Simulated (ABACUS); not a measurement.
**I: band-structure run**

I (Fmmm, 1 atom in the cell), computed with Kohn-Sham DFT of a periodic cell, TM, SG15 ONCV 1.2 PBE, no spin polarisation (ABACUS 3.10.1).

The structure derives from a Materials Project entry. It belongs to a series of runs on one base structure; here: bands on the converged density.

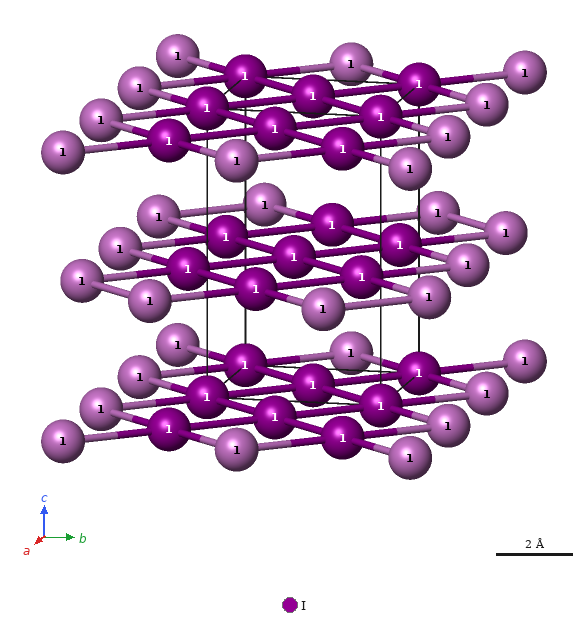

**Figure 1.** The input geometry (ball-and-stick view of the cell 4 times as large as that of the calculation, set on its symmetry axes, repeated 2 × 1 × 1, seen slightly off an axis; neighbours outside the cell are drawn fainter; atoms are numbered from 1 in the order of the input). Near neighbours in the crystal (not all of them lie inside the picture): I has 4 I at 3.23 Å.

### The input
```
INPUT_PARAMETERS
suffix              I
calculation         nscf
basis_type          pw
pseudo_dir          ./
symmetry            -1
dft_functional      MGGA_X_TM+MGGA_C_TM
ecutwfc             82.0
pseudo_rcut         10
nspin               1
nbands              19
ks_solver           dav
smearing_method     fd
smearing_sigma      0.00367493
scf_thr             1e-08
scf_nmax            100
mixing_type         broyden
mixing_beta         0.7
mixing_tau          1
init_chg            file
pw_diag_thr         1e-07
out_band            1
kpar                4
```

### File STRU
```
ATOMIC_SPECIES
I 126.9045 I_ONCV_PBE-1.2.upf

LATTICE_CONSTANT
1.8897261246

LATTICE_VECTORS
0.0000000000 2.3656004428 3.9098401324
2.1922454667 0.0000000000 3.9098401324
2.1922454667 2.3656004428 0.0000000000

ATOMIC_POSITIONS
Direct

I
0.0
1
0.0000000000 0.0000000000 0.0000000000 1 1 1
```

### File KPT
```
K_POINTS
18
Line
0.00000000 0.00000000 0.00000000 10 // G
0.50000000 0.00000000 0.50000000 10 // Y
0.50000000 0.11389424 0.61389424 10 // C
0.05041614 0.50000000 0.55041614 10 // D
0.00000000 0.50000000 0.50000000 10 // X
0.00000000 0.00000000 0.00000000 10 // G
0.50000000 0.50000000 0.00000000 10 // Z
0.94958386 0.50000000 0.44958386 10 // D1
0.86227752 0.36227752 0.50000000 10 // H
0.50000000 0.11389424 0.61389424 1 // C
0.50000000 0.88610576 0.38610576 10 // C1
0.50000000 0.50000000 0.00000000 1 // Z
0.00000000 0.50000000 0.50000000 10 // X
0.13772248 0.63772248 0.50000000 1 // H1
0.86227752 0.36227752 0.50000000 10 // H
0.50000000 0.00000000 0.50000000 1 // Y
0.50000000 0.50000000 0.50000000 10 // L
0.00000000 0.00000000 0.00000000 1 // G
```

Run on 4 threads of AMD EPYC (Zen 5), 16 GiB of memory available, shared host.

Launched with:
```bash
OMP_NUM_THREADS=1 mpirun -np 4 abacus > log
```

### Log
```
ABACUS v3.10.1

               Atomic-orbital Based Ab-initio Computation at UStc

 ------------------------------------------------------------------------------------

 READING GENERAL INFORMATION
                           global_out_dir = OUT.I/
                           global_in_card = INPUT
                               pseudo_dir = ./
                              orbital_dir =
                                    DSIZE = 4
                                    GSIZE = 1

 READING UNITCELL INFORMATION
                                    ntype = 1
                  lattice constant (Bohr) = 1.88973
              lattice constant (Angstrom) = 1

 READING ATOM TYPE 1
                               atom label = I
                      L=0, number of zeta = 1
                      L=1, number of zeta = 1
                      L=2, number of zeta = 1
             number of atom for this type = 1

                        TOTAL ATOM NUMBER = 1
DIRECT COORDINATES
    atom                   x                   y                   z     mag                  vx                  vy                  vz
taud_I1            0.0000000000        0.0000000000        0.0000000000  0.0000        0.0000000000        0.0000000000        0.0000000000

                          Volume (Bohr^3) = 273.663
                             Volume (A^3) = 40.5526

 Lattice vectors: (Cartesian coordinate: in unit of a_0)
                   +0             +2.3656            +3.90984
             +2.19225                  +0            +3.90984
             +2.19225             +2.3656                  +0
 Reciprocal vectors: (Cartesian coordinate: in unit of 2 pi/a_0)
            -0.228077           +0.211363           +0.127882
            +0.228077           -0.211363           +0.127882
            +0.228077           +0.211363           -0.127882
 The esolver type has been set to : ksdft_pw

                PAO radial cut off (Bohr) = 10

 Read in pseudopotential file is I_ONCV_PBE-1.2.upf
                     pseudopotential type = NC
          exchange-correlation functional = PBE
                 nonlocal core correction = 0
                        valence electrons = 17
                                     lmax = 2
                           number of zeta = 0
                     number of projectors = 6
                           L of projector = 0
                           L of projector = 0
                           L of projector = 1
                           L of projector = 1
                           L of projector = 2
                           L of projector = 2
 XC functional updated to : MGGA_X_TM+MGGA_C_TM
          exchange-correlation functional = MGGA_X_TM+MGGA_C_TM
     initial pseudo atomic orbital number = 0

 SETUP THE ELECTRONS NUMBER
             electron number of element I = 17
       total electron number of element I = 17
            AUTOSET number of electrons:  = 17
                           occupied bands = 9
                                   NBANDS = 19
                                   NLOCAL = 9

%%%%%%%%%%%%%%%%%%%%%%%%%%%%%%%%%%%%%%%%%%%%%%%%%%%%%%%%%%%%%%%%%%%%%%%%%%%%%%%%%%%%%%%%%%%%%%%%%%%%%%%%%%
 Warning: the number of valence electrons in pseudopotential > 7 for I: [Kr] 4d10 5s2 5p5
 Pseudopotentials with additional electrons can yield (more) accurate outcomes, but may be less efficient.
 If you're confident that your chosen pseudopotential is appropriate, you can safely ignore this warning.
%%%%%%%%%%%%%%%%%%%%%%%%%%%%%%%%%%%%%%%%%%%%%%%%%%%%%%%%%%%%%%%%%%%%%%%%%%%%%%%%%%%%%%%%%%%%%%%%%%%%%%%%%%

 SETUP THE PLANE WAVE BASIS
 energy cutoff for charge/potential (unit:Ry) = 328
            fft grid for charge/potential = [ 50, 50, 36 ]
                        fft grid division = [ 1, 1, 1 ]
        big fft grid for charge/potential = [ 50, 50, 36 ]
                                     nbxx = 90000
                                     nrxx = 90000

 SETUP PLANE WAVES FOR CHARGE/POTENTIAL
                    number of plane waves = 27469
                         number of sticks = 1271

 PARALLEL PW FOR CHARGE/POTENTIAL
     PROC   COLUMNS(POT)             PW
        1           1271          27469
 --------------- sum -------------------
        1           1271          27469
                            number of |g| = 3712
                                  max |g| = 29.6594
                                  min |g| = 0

----------- Double Check Mixing Parameters Begin ------------
mixing_type: broyden
mixing_beta: 0.7
mixing_gg0: 1
mixing_gg0_min: 0.1
mixing_ndim: 8
----------- Double Check Mixing Parameters End ------------

 SETUP K-POINTS
                                    nspin = 1
                                   nkstot = 135
K-POINTS DIRECT COORDINATES
 KPOINTS    DIRECT_X    DIRECT_Y    DIRECT_Z  WEIGHT
       1  0.00000000  0.00000000  0.00000000  1.0000
       2  0.05000000  0.00000000  0.05000000  1.0000
       3  0.10000000  0.00000000  0.10000000  1.0000
       4  0.15000000  0.00000000  0.15000000  1.0000
       5  0.20000000  0.00000000  0.20000000  1.0000
       6  0.25000000  0.00000000  0.25000000  1.0000
       7  0.30000000  0.00000000  0.30000000  1.0000
       8  0.35000000  0.00000000  0.35000000  1.0000
       9  0.40000000  0.00000000  0.40000000  1.0000
      10  0.45000000  0.00000000  0.45000000  1.0000
      11  0.50000000  0.00000000  0.50000000  1.0000
      12  0.50000000  0.01138942  0.51138942  1.0000
      13  0.50000000  0.02277885  0.52277885  1.0000
      14  0.50000000  0.03416827  0.53416827  1.0000
      15  0.50000000  0.04555770  0.54555770  1.0000
      16  0.50000000  0.05694712  0.55694712  1.0000
      17  0.50000000  0.06833654  0.56833654  1.0000
      18  0.50000000  0.07972597  0.57972597  1.0000
      19  0.50000000  0.09111539  0.59111539  1.0000
      20  0.50000000  0.10250482  0.60250482  1.0000
      21  0.50000000  0.11389424  0.61389424  1.0000
      22  0.45504161  0.15250482  0.60754643  1.0000
      23  0.41008323  0.19111539  0.60119862  1.0000
      24  0.36512484  0.22972597  0.59485081  1.0000
      25  0.32016646  0.26833654  0.58850300  1.0000
      26  0.27520807  0.30694712  0.58215519  1.0000
      27  0.23024968  0.34555770  0.57580738  1.0000
      28  0.18529130  0.38416827  0.56945957  1.0000
      29  0.14033291  0.42277885  0.56311176  1.0000
      30  0.09537453  0.46138942  0.55676395  1.0000
[... 105 further k points ...]

           k-point number in this process = 34
       minimum distributed K point number = 33

[... K-POINTS CARTESIAN COORDINATES: 34 rows ...]

[... K-POINTS DIRECT COORDINATES: 34 rows ...]

 SETUP PLANE WAVES FOR WAVE FUNCTIONS
     energy cutoff for wavefunc (unit:Ry) = 82
              fft grid for wave functions = [ 50, 50, 36 ]
                    number of plane waves = 4375
                         number of sticks = 375

 PARALLEL PW FOR WAVE FUNCTIONS
     PROC   COLUMNS(POT)             PW
        1            375           4375
 --------------- sum -------------------
        1            375           4375

 SETUP NONLOCAL PSEUDOPOTENTIALS IN PLANE WAVE BASIS
 I non-local projectors:
 projector 1 L=0
 projector 2 L=0
 projector 3 L=1
 projector 4 L=1
 projector 5 L=2
 projector 6 L=2
      TOTAL NUMBER OF NONLOCAL PROJECTORS = 18

 Init Non-Local PseudoPotential table :
 Init Non-Local-Pseudopotential done.

                                     npwx = 3444

 -------------------------------------------
 NONSELF-CONSISTENT
 -------------------------------------------
                                 init_chg = file
 try to read charge from file
 Read in the charge density: OUT.I//I-CHARGE-DENSITY.restart
 try to read kinetic energy density from file
 Read in the kinetic energy density: OUT.I//I-TAU-DENSITY.restart

 PW ALGORITHM --------------- ION=   1  ELEC=   1--------------------------------
 k(1/135) Iter steps (avg)=16 threshold=1e-07
 k(2/135) Iter steps (avg)=16 threshold=1e-07
 k(3/135) Iter steps (avg)=21 threshold=1e-07
 k(4/135) Iter steps (avg)=23 threshold=1e-07
 k(5/135) Iter steps (avg)=17 threshold=1e-07
 k(6/135) Iter steps (avg)=16 threshold=1e-07
 k(7/135) Iter steps (avg)=24 threshold=1e-07
 k(8/135) Iter steps (avg)=20 threshold=1e-07
 k(9/135) Iter steps (avg)=20 threshold=1e-07
 k(10/135) Iter steps (avg)=18 threshold=1e-07
 k(11/135) Iter steps (avg)=24 threshold=1e-07
 k(12/135) Iter steps (avg)=30 threshold=1e-07
 k(13/135) Iter steps (avg)=25 threshold=1e-07
 k(14/135) Iter steps (avg)=20 threshold=1e-07
 k(15/135) Iter steps (avg)=21 threshold=1e-07
 k(16/135) Iter steps (avg)=18 threshold=1e-07
 k(17/135) Iter steps (avg)=17 threshold=1e-07
 k(18/135) Iter steps (avg)=16 threshold=1e-07
 k(19/135) Iter steps (avg)=15 threshold=1e-07
 k(20/135) Iter steps (avg)=16 threshold=1e-07
 k(21/135) Iter steps (avg)=15 threshold=1e-07
 k(22/135) Iter steps (avg)=19 threshold=1e-07
 k(23/135) Iter steps (avg)=18 threshold=1e-07
 k(24/135) Iter steps (avg)=18 threshold=1e-07
 k(25/135) Iter steps (avg)=19 threshold=1e-07
 k(26/135) Iter steps (avg)=21 threshold=1e-07
 k(27/135) Iter steps (avg)=19 threshold=1e-07
 k(28/135) Iter steps (avg)=19 threshold=1e-07
 k(29/135) Iter steps (avg)=17 threshold=1e-07
 k(30/135) Iter steps (avg)=16 threshold=1e-07
 k(31/135) Iter steps (avg)=21 threshold=1e-07
 k(32/135) Iter steps (avg)=19 threshold=1e-07
 k(33/135) Iter steps (avg)=20 threshold=1e-07
 k(34/135) Iter steps (avg)=22 threshold=1e-07
[... levels at 34 k points of this process ...]

 Density error is 0.00000000000
                          Error Threshold = 1.00000000000e-07
----------------------------------------------------------
     Energy           Rydberg                 eV
----------------------------------------------------------
 E_KohnSham     -198.3886085370      -2699.2154943940
 E_KS(sigma->0) -198.3882973634      -2699.2112606612
 E_Harris       -198.3886085370      -2699.2154943940
 E_band         -27.0938177376       -368.6303018053
 E_one_elec     -106.2677859651      -1445.8474029702
 E_Hartree      52.2101249370        710.3551924355
 E_xc           -19.2755257820       -262.2569825811
 E_Ewald        -125.0547993798      -1701.4578338127
 E_entropy(-TS) -0.0006223470        -0.0084674655
 E_descf        0.0000000000         0.0000000000
 E_exx          0.0000000000         0.0000000000
 E_Fermi        0.4746197051         6.4575323720
----------------------------------------------------------

 charge density convergence is achieved
 final etot is -2699.2154944 eV
 EFERMI = 6.4575323720 eV

 STATE ENERGY(eV) AND OCCUPATIONS    NSPIN == 1
 1/34 kpoint (Cartesian) = 0.0000 0.0000 0.0000 (3431 pws)
       1       -38.1614      0.0148148
       2       -38.1415      0.0148148
       3       -37.9033      0.0148148
       4       -37.8853      0.0148148
       5       -37.8214      0.0148148
       6       -6.89794      0.0148148
       7        5.00412      0.0148148
       8        7.74864    9.04206e-14
       9        8.05798    1.85961e-16
      10        11.4954    2.58350e-46
      11        14.8098    4.20192e-75
      12        15.3105    1.88104e-79
      13        19.2925        0.00000
      14        19.3635        0.00000
      15        19.6157        0.00000
      16        20.5336        0.00000
      17        25.1032        0.00000
      18        25.2665        0.00000
      19        28.7979        0.00000

 2/34 kpoint (Cartesian) = 0.0000 0.021136 0.0000 (3429 pws)
       1       -38.1604      0.0148148
       2       -38.1418      0.0148148
       3       -37.9035      0.0148148
       4       -37.8854      0.0148148
       5       -37.8210      0.0148148
       6       -6.84994      0.0148148
       7        5.03933      0.0148148
       8        7.54878    4.92266e-12
       9        7.83195    1.70879e-14
      10        11.5846    4.34111e-47
      11        15.1299    6.97986e-78
      12        15.6005    5.69485e-82
      13        18.2958        0.00000
      14        18.6274        0.00000
      15        20.7630        0.00000
      16        21.3931        0.00000
      17        23.0004        0.00000
      18        27.3419        0.00000
      19        28.8758        0.00000

 3/34 kpoint (Cartesian) = 0.0000 0.042273 0.0000 (3435 pws)
       1       -38.1575      0.0148148
       2       -38.1427      0.0148148
       3       -37.9039      0.0148148
       4       -37.8858      0.0148148
       5       -37.8199      0.0148148
       6       -6.70747      0.0148148
       7        5.14207      0.0148148
       8        7.04106    1.26537e-07
       9        7.26254    1.50817e-09
      10        11.8172    4.14301e-49
      11        15.9978    2.01865e-85
      12        16.3606    1.42388e-88
      13        17.3143        0.00000
      14        17.6230        0.00000
      15        20.9723        0.00000
      16        22.1980        0.00000
      17        22.7671        0.00000
      18        29.0274        0.00000
      19        29.1091        0.00000

 4/34 kpoint (Cartesian) = 0.0000 0.063409 0.0000 (3429 pws)
       1       -38.1531      0.0148148
       2       -38.1441      0.0148148
       3       -37.9046      0.0148148
       4       -37.8864      0.0148148
       5       -37.8182      0.0148148
       6       -6.47533      0.0148148
       7        5.30357      0.0148148
       8        6.39114      0.0117108
       9        6.53060     0.00278885
      10        12.1515    5.16573e-52
      11        16.5031        0.00000
      12        16.7033        0.00000
      13        17.1493        0.00000
      14        17.2471        0.00000
      15        19.4490        0.00000
      16        23.7691        0.00000
      17        24.2999        0.00000
      18        27.7399        0.00000
      19        29.3657        0.00000

 5/34 kpoint (Cartesian) = 0.0000 0.084545 0.0000 (3427 pws)
       1       -38.1475      0.0148148
       2       -38.1458      0.0148148
       3       -37.9055      0.0148148
       4       -37.8872      0.0148148
       5       -37.8161      0.0148148
       6       -6.16244      0.0148148
       7        5.50898      0.0148148
       8        5.71989      0.0148148
       9        5.75425      0.0148148
      10        12.5640    1.34979e-55
      11        15.8808    2.09674e-84
      12        15.8981    1.48151e-84
      13        16.5555        0.00000
      14        18.7554        0.00000
      15        19.7572        0.00000
      16        25.3826        0.00000
      17        25.9191        0.00000
      18        25.9561        0.00000
      19        28.0247        0.00000

 6/34 kpoint (Cartesian) = 0.0000 0.10568 0.0000 (3427 pws)
       1       -38.1477      0.0148148
       2       -38.1413      0.0148148
       3       -37.9065      0.0148148
       4       -37.8881      0.0148148
       5       -37.8138      0.0148148
       6       -5.78338      0.0148148
       7        4.99407      0.0148148
       8        5.09546      0.0148148
       9        5.73772      0.0148148
      10        12.9783    3.40649e-59
      11        15.2140    1.29721e-78
      12        15.3118    1.83296e-79
      13        15.4670    8.22505e-81
      14        20.4516        0.00000
      15        21.1362        0.00000
      16        23.9847        0.00000
      17        26.4317        0.00000
      18        27.3262        0.00000
      19        27.7145        0.00000

[... levels at 28 further k points ...]

 --------------------------------------------
 !FINAL_ETOT_IS -2699.215494394000 eV
 --------------------------------------------

 Output bands in file: OUT.I/BANDS_1.dat
```

### Standard output
```
ABACUS v3.10.1

               Atomic-orbital Based Ab-initio Computation at UStc

 dft_functional readin is: MGGA_X_TM+MGGA_C_TM
 dft_functional in pseudopot file is: PBE
 Please make sure this is what you need

%%%%%%%%%%%%%%%%%%%%%%%%%%%%%%%%%%%%%%%%%%%%%%%%%%%%%%%%%%%%%%%%%%%%%%%%%%%%%%%%%%%%%%%%%%%%%%%%%%%%%%%%%
 Warning: the number of valence electrons in pseudopotential > 7 for I: [Kr] 4d10 5s2 5p5
 Pseudopotentials with additional electrons can yield (more) accurate outcomes, but may be less efficient.
 If you're confident that your chosen pseudopotential is appropriate, you can safely ignore this warning.
%%%%%%%%%%%%%%%%%%%%%%%%%%%%%%%%%%%%%%%%%%%%%%%%%%%%%%%%%%%%%%%%%%%%%%%%%%%%%%%%%%%%%%%%%%%%%%%%%%%%%%%%%

 UNIFORM GRID DIM        : 50 * 50 * 36
 UNIFORM GRID DIM(BIG)   : 50 * 50 * 36
func,idMGGA_X_TM 540
func,idMGGA_C_TM 251
 ---------------------------------------------------------
 ---------------------------------------------------------
 SPIN    KPOINTS         PROCESSORS  THREADS
 1       135             4           4
 ---------------------------------------------------------
 Use plane wave basis
 ---------------------------------------------------------
 ELEMENT NATOM       XC
 I       1
 ---------------------------------------------------------
 Initial plane wave basis and FFT box
 ---------------------------------------------------------
 -------------------------------------------
 NONSELF-CONSISTENT :
 -------------------------------------------
 START CHARGE      : file
 ITER       ETOT/eV          EDIFF/eV         DRHO         DKIN     TIME/s
 DA1     -2.69921549e+03   0.00000000e+00   0.0000e+00   0.0000e+00  24.67
```

### Summary

- outcome: converged
- space group (tolerance 0.01 Å): Fmmm (69)
- electrons treated: 17
- Fermi energy of the self-consistent step: 6.687 eV
- wall time: 25 s (CPU time 1.7 min)
- peak memory: 0.48 GiB

### Remarks

The cell holds an odd number of electrons but the run has no spin polarisation, so it comes out as a metal.
